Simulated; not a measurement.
## Single-point calculation, with input and output: CH3BGe

The run: single-point calculation of CH3BGe. Method and program: RKS r2SCAN-D4/def2-TZVPP.

The geometry comes from this level: PBE0-D4/def2-TZVP.

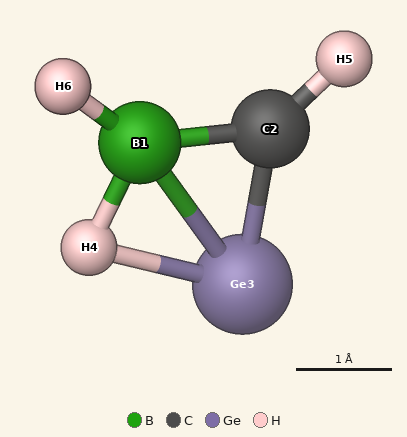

**Figure 1.** The structure (ball-and-stick view, seen at a tilt; atoms are numbered from 1 in the order of the input). Sticks mark near contacts. Bond lengths as drawn: B–C 1.45 Å, B–Ge 2.22 Å, B–H 1.19 to 1.29 Å, C–Ge 1.84 Å, C–H 1.08 Å and Ge–H 1.86 Å.

### Input
```yaml
crystal:
  periodic: [false, false, false]
  atoms:
    - {symbol: B, position_ang: [-0.392383, 0.426932, -0.033533]}
    - {symbol: C, position_ang: [0.911713, -0.196331, 0.102403]}
    - {symbol: Ge, position_ang: [-0.051965, -1.768453, 0.085951]}
    - {symbol: H, position_ang: [-1.348255, -0.442812, -0.078476]}
    - {symbol: H, position_ang: [1.930913, 0.145565, 0.173855]}
    - {symbol: H, position_ang: [-0.872449, 1.514430, -0.119142]}
basis:
  gaussian: {orbitals: def2-TZVPP}
hamiltonian: {xc: r2scan, dispersion: d4}
```

Run on 2 threads of Arm Neoverse V1, 23 GiB of memory available, shared host.

Command:
```bash
dft run in.yaml --threads 2 --pin off --events-out ev --progress --plain --max-ram 4352MiB
```

### Log
```
Functional definition: r2SCAN
  name "r2SCAN"
  cite "Furness, Kaplan, Ning, Perdew & Sun, J. Phys. Chem. Lett. 11, 8208 (2020) doi:10.1021/acs.jpclett.0c02405"
  cite "Furness, Kaplan, Ning, Perdew & Sun, J. Phys. Chem. Lett. 11, 9248 (2020) doi:10.1021/acs.jpclett.0c03077"
  parent r2scan
  parameter k0 = 0.174
  parameter k1 = 0.065
  parameter a1 = 4.9479
  exchange = r2scan_x(k0 = k0, k1 = k1, a1 = a1)
  correlation = r2scan_c
884 factors; their error is unknown
mean field evaluation 1: about -58265.7081 eV, gradient 7.0e1 eV
mean field evaluation 2: about -58185.9092 eV, gradient 1.5e2 eV
mean field evaluation 4: about -58277.5577 eV, gradient 1.5e1 eV
mean field evaluation 8: about -58278.2848 eV, gradient 1.4e-1 eV
mean field evaluation 16: about -58278.2702 eV, gradient 6.0e-4 eV
mean field -58278.27024247 eV, -2141.6869289805 hartree, gradient 2.5e-5 eV, S^2 0.000000; 0 other end points of the search recorded, 0 dependent functions left out
reference -58278.27025290 eV, -2141.6869293639 hartree; 23, 23 occupied and 129, 129 virtual orbitals, 884 factors
Total energy: -58278.29362412 eV, -2141.6877882402 hartree
```

### Key numbers

- outcome: converged
- total energy: −58278.2936 eV
- mean-field energy: −58278.2703 eV
- dispersion energy: −0.0234 eV
- SCF solution under orbital rotations: stable
- wall time: 3.2 s (CPU time 5.9 s)
- peak memory: 0.17 GiB
